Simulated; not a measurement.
# LaPt2 (Fd-3m): single point, by script

What energy and properties does LaPt2 (Fd-3m) have at the given structure? The task is a single point, for LaPt2 (Fd-3m).

Program: the Python package of the program. Level of theory: DFT PBEsol, plane waves, PAW. These are calculated values, not measurements.

### 1 The structure

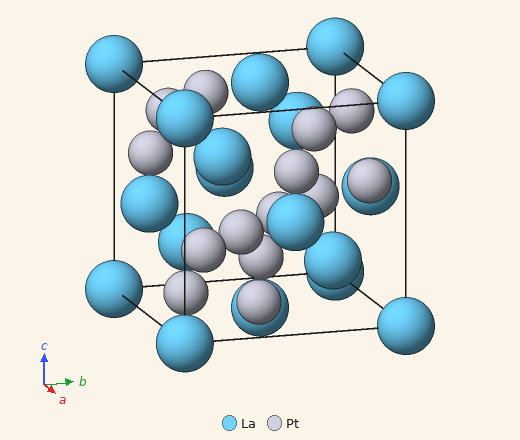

The starting structure, viewed slightly off an axis; lanthanum blue, platinum light grey. The cell is the conventional one. Atoms on cell faces are repeated.

No structure file is read: the coordinates are typed or built in the script.

### 2 The code

Input file scf_lapt2.py:

```python
# -*- coding: utf-8 -*-
"""Single point of LaPt2."""

from pathlib import Path
import warnings

import dft
import numpy as np


def main():
    warnings.simplefilter("ignore", dft.DeckWarning)

    vectors = np.array([
        [0.0, 3.887, 3.887],
        [3.887, 0.0, 3.887],
        [3.887, 3.887, 0.0],
    ])
    xtal = (
        dft.Lattice.of(vectors)
        .atom("La", (0.0, 0.0, 0.0))
        .atom("La", (0.25, 0.25, 0.25))
        .atom("Pt", (0.625, 0.625, 0.625))
        .atom("Pt", (0.125, 0.625, 0.625))
        .atom("Pt", (0.625, 0.625, 0.125))
        .atom("Pt", (0.625, 0.125, 0.625))
    )

    # functional, basis and sampling
    calculation = xtal.calculation()
    calculation = calculation.kpoints(5, 5, 5, center="gamma").functional("PBEsol")
    calculation = calculation.occupations(dft.OccupationsMethod.FERMI_DIRAC)
    calculation = calculation.band_table().populations()
    calculation = calculation.density()
    calculation = calculation.forces()
    result = calculation.run(threads=1)
    summary = result.report

    n_atoms = len(summary["lattice"]["sites"])
    print("F =", round(summary["free_energy_ev"], 4), "eV for", n_atoms, "atoms")
    print("E(sigma -> 0) =", round(summary["energy_sigma0_ev"], 4), "eV, TS =", round(summary["entropy_ts_ev"], 5), "eV")
    print("closed by", summary["closed_by"], "after", summary["n_iterations"], "iterations")

    print("band  energy (eV)  occupation, at k =", summary["kpoints_frac"][0])
    for band, (e, occ) in enumerate(zip(summary["eigenvalues_ev"][0], summary["occupations"][0]), start=1):
        print(f"{band:4d} {e:12.4f} {occ:9.4f}")

    files = Path(result.write_results("tables"))
    print((files / "populations.tsv").read_text())

    rho = result.density()
    total = sum(ch.density_e_per_ang3 for ch in rho.channels[:2]) if len(rho.channels) < 3 else rho.channels[0].density_e_per_ang3
    print("grid", rho.dims, "electrons", round(float(total.mean() * rho.cell_volume_ang3), 4))
    print(f"density range {total.min():.4f} to {total.max():.4f} e/A^3")
    print(np.array2string(total[:: max(rho.dims[0] // 8, 1), :: max(rho.dims[1] // 8, 1), 0], precision=3, suppress_small=True))

    # forces, one row an atom
    print("forces (eV/A)")
    for site, force in zip(result.lattice.sites, summary["forces_ev_ang"]):
        print(f"  {site.symbol:2s} {force[0]:9.4f} {force[1]:9.4f} {force[2]:9.4f}")


if __name__ == "__main__":
    main()
```

### 3 Running it

Command:

```console
$ python scf_lapt2.py
```

Output:

```text
F = -61864.3016 eV for 6 atoms
E(sigma -> 0) = -61864.2609 eV, TS = 0.08141 eV
closed by deck_thresholds after 6 iterations
band  energy (eV)  occupation, at k = [0.0, 0.0, 0.0]
   1     -79.4450    2.0000
   2     -79.4197    2.0000
   3     -79.4197    2.0000
   4     -79.4197    2.0000
   5     -33.9560    2.0000
   6     -33.7091    2.0000
   7     -33.7091    2.0000
   8     -33.7091    2.0000
   9     -33.6228    2.0000
  10     -33.6228    2.0000
  11     -33.4736    2.0000
  12     -33.4736    2.0000
  13     -33.4736    2.0000
  14     -33.4734    2.0000
  15     -33.4734    2.0000
  16     -33.4734    2.0000
  17     -13.5507    2.0000
  18     -13.1145    2.0000
  19       2.2909    2.0000
  20       2.2909    2.0000
  21       2.2909    2.0000
  22       3.2039    2.0000
  23       3.2039    2.0000
  24       3.2039    2.0000
  25      10.5790    2.0000
  26      13.0601    2.0000
  27      13.0601    2.0000
  28      13.0601    2.0000
  29      13.2546    2.0000
  30      14.2556    2.0000
  31      14.2556    2.0000
  32      15.1395    2.0000
  33      15.1395    2.0000
  34      15.1395    2.0000
  35      16.9520    2.0000
  36      16.9520    2.0000
  37      16.9520    2.0000
  38      17.1078    2.0000
  39      17.1078    2.0000
  40      17.1078    2.0000
  41      17.2120    2.0000
  42      17.2120    2.0000
  43      17.6892    2.0000
  44      17.6892    2.0000
  45      19.2828    0.6797
  46      19.2828    0.6797
  47      19.2828    0.6797
  48      19.3825    0.3195
  49      19.4203    0.2305
  50      19.4203    0.2305
  51      19.4203    0.2305
  52      20.9748    0.0000
  53      20.9989    0.0000
  54      20.9989    0.0000
  55      20.9989    0.0000
  56      21.0703    0.0000
  57      21.0703    0.0000
# site	symbol	l	j	q
# orbitals = lowdin
# n_electrons = 94.000000
# spilling = 0.006099
# projection_atom_La: [Kr 4d10] 4f0 5s2 5p6 5d1 6s2
0	La	0_5S	-	1.906616
0	La	0_6S	-	0.694534
0	La	1_5P	-	5.896299
0	La	2_5D	-	2.409314
0	La	3_4F	-	0.282270
1	La	0_5S	-	1.906616
1	La	0_6S	-	0.694534
1	La	1_5P	-	5.896299
1	La	2_5D	-	2.409314
1	La	3_4F	-	0.282270
2	Pt	0_5S	-	1.968765
2	Pt	0_6S	-	0.916604
2	Pt	1_5P	-	5.990456
2	Pt	2_5D	-	8.886340
3	Pt	0_5S	-	1.968765
3	Pt	0_6S	-	0.916604
3	Pt	1_5P	-	5.990456
3	Pt	2_5D	-	8.886340
4	Pt	0_5S	-	1.968765
4	Pt	0_6S	-	0.916604
4	Pt	1_5P	-	5.990456
4	Pt	2_5D	-	8.886340
5	Pt	0_5S	-	1.968765
5	Pt	0_6S	-	0.916604
5	Pt	1_5P	-	5.990456
5	Pt	2_5D	-	8.886340
grid (40, 40, 40) electrons 94.0
density range 0.1048 to 12.0494 e/A^3
[[1.377 1.605 0.21  0.153 0.199 0.153 0.21  1.605]
 [1.605 0.39  0.109 0.171 0.171 0.109 0.39  1.605]
 [0.21  0.109 0.21  0.386 0.21  0.109 0.21  0.386]
 [0.153 0.171 0.386 0.386 0.171 0.153 0.198 0.198]
 [0.199 0.171 0.21  0.171 0.199 0.432 0.933 0.432]
 [0.153 0.109 0.109 0.153 0.432 3.603 3.603 0.432]
 [0.21  0.39  0.21  0.198 0.933 3.603 0.933 0.198]
 [1.605 1.605 0.386 0.198 0.432 0.432 0.198 0.386]]
forces (eV/A)
  La    0.0000    0.0000    0.0000
  La    0.0000    0.0000    0.0000
  Pt    0.0000   -0.0000    0.0000
  Pt    0.0000   -0.0000    0.0000
  Pt    0.0000   -0.0000   -0.0000
  Pt    0.0000   -0.0000   -0.0000
```

Run time: 7.8 s. Hardware: 1 thread, shared host.

### 4 What the engine kept of the run

From the engine's report, whether the script printed it or not:

| item | value |
| --- | --- |
| SCF cycles in all | 6 |
| k-points solved | 10 |
| plane waves | 2277 |
| bands | 57 |
| valence electrons | 94 |
| free energy (eV) | -61864.30156 |
| Fermi level (eV) | 19.216 |
| lowest empty less highest filled level on the mesh, by band count (eV) | -0.366 |

### 5 The same input on the command line

Run from a file, the same calculation prints its log.

Input file input.yaml:

```yaml
crystal:
  lattice:
    - [0.0, 3.887, 3.887]
    - [3.887, 0.0, 3.887]
    - [3.887, 3.887, 0.0]
  atoms:
    - { symbol: La, position: [0.0, 0.0, 0.0] }
    - { symbol: La, position: [0.25, 0.25, 0.25] }
    - { symbol: Pt, position: [0.625, 0.625, 0.625] }
    - { symbol: Pt, position: [0.125, 0.625, 0.625] }
    - { symbol: Pt, position: [0.625, 0.625, 0.125] }
    - { symbol: Pt, position: [0.625, 0.125, 0.625] }
kpoints:
  mp_grid: { grid: [5, 5, 5], shift: [0.0, 0.0, 0.0] }
hamiltonian:
  xc: pbesol
scf:
  occupations: { method: fermi_dirac }
output:
  write_density: true
  populations: true
  forces: true
  eigenvalues: true
```

Command:

```console
$ dft run input.yaml --threads 1 --pin off --max-ram 3072MiB --backend cpu --events-out ev --progress --plain --runs-dir out
```

Output (excerpt; [...] marks lines left out):

```text
Warning: RAYON_NUM_THREADS=1 ignored (pool sized by the plan → 1); use --threads N
La: projections on atomic orbitals take those of the free atom [Kr 4d10] 4f0 5s2 5p6 5d1 6s2, of charge +0.00 (hamiltonian.pseudopotentials.projection_atoms); the dataset's partial waves leave at most 1.9e-5 of an orbital's norm unspanned inside its sphere
[...]
Pseudopotentials: kind: paw
Pseudopotential: La, paw, valence charge 11, recommended cutoff 420 eV (normal), La.paw
Pseudopotential: Pt, paw, valence charge 18, recommended cutoff 420 eV (normal), Pt.paw
Functional definition: PBEsol
[...]
Crystal: 6 atoms, lattice volume = 117.456 Å³
Basis set: ecut = 420 eV, 2277 PW (Γ), exchange–correlation on 80×80×80 points (8 copies of the dense FFT grid, shifted against one another)
Bands: 57, of which v1, the nominal top of the filled ones, is band 47 counted from 1 (46 counted from 0)
Symmetry: 48 space group operations
[...]
SCF iter   6: F=-61864.301564 eV  HF=-61864.301564 eV  |F-HF|=1.76e-8  |Δ(HF+E_count)|=   1.25e-8  Δρ=5.84e-6  dr2=3.48e-8  ethr=1.06e-10  ⟨swp⟩=10.6  Hψ=2946  notcnv=0
[...]
SCF converged after 6 iterations
Free energy (F): -61864.301564 eV
[...]
E sigma→0 (E₀):  -61864.260857 eV
Entropy (-TS):   -0.081414 eV (-13.569 meV/atom)
Fermi energy:    19.216437 eV
[...]
--- Forces (eV/Å), atoms counted from 1 ---
  atom   1  La     0.00000000     0.00000000     0.00000000
  atom   2  La     0.00000000     0.00000000     0.00000000
  atom   3  Pt     0.00000000    -0.00000000     0.00000000
  atom   4  Pt     0.00000000    -0.00000000     0.00000000
  atom   5  Pt     0.00000000    -0.00000000    -0.00000000
  atom   6  Pt     0.00000000    -0.00000000    -0.00000000
[...]
--- Band table (eV; the first three rows and the last of 10) ---
[...]
--- Löwdin populations: 6 sites ---
  site symbol       q [e]
     0     La     11.1890
     1     La     11.1890
     2     Pt     17.7622
     3     Pt     17.7622
     4     Pt     17.7622
     5     Pt     17.7622
  spilling = 0.006099 (of n_electrons = 94.000000)
```

It took 7.3 s on 1 thread of an x86-64 CPU, shared host; peak memory 0.55 GiB.

Script and command line differ by 0.000 meV in the energy.

### 6 Summary of results

| quantity | value |
| --- | --- |
| free energy | -61864.3016 eV (-10310.7169 eV/atom) |
| gap on the mesh | none |
| largest force | 0.000 eV/Å |

In words: The mesh shows no gap. All forces vanish by symmetry. Notes:
- Total energies depend on the potentials; only differences at equal settings carry meaning. A total without «per atom» is that of the cell as typed.
- No spin polarisation was allowed.
- The computed bands are complete only to about 1.9 eV above the Fermi level.
- For a metal this k-point mesh is coarse: forces and stresses can move by several per cent on a finer one, and energies by some meV an atom.
- The smearing is wide enough that free energy and stress hold a thermal part of the electrons.
- The fields are valence quantities on the plane-wave grid; their values near the nuclei depend on the potentials.
- The starting cell is as deposited in a crystallographic database.
- Levels are Kohn-Sham eigenvalues on this mesh, without spin-orbit coupling.
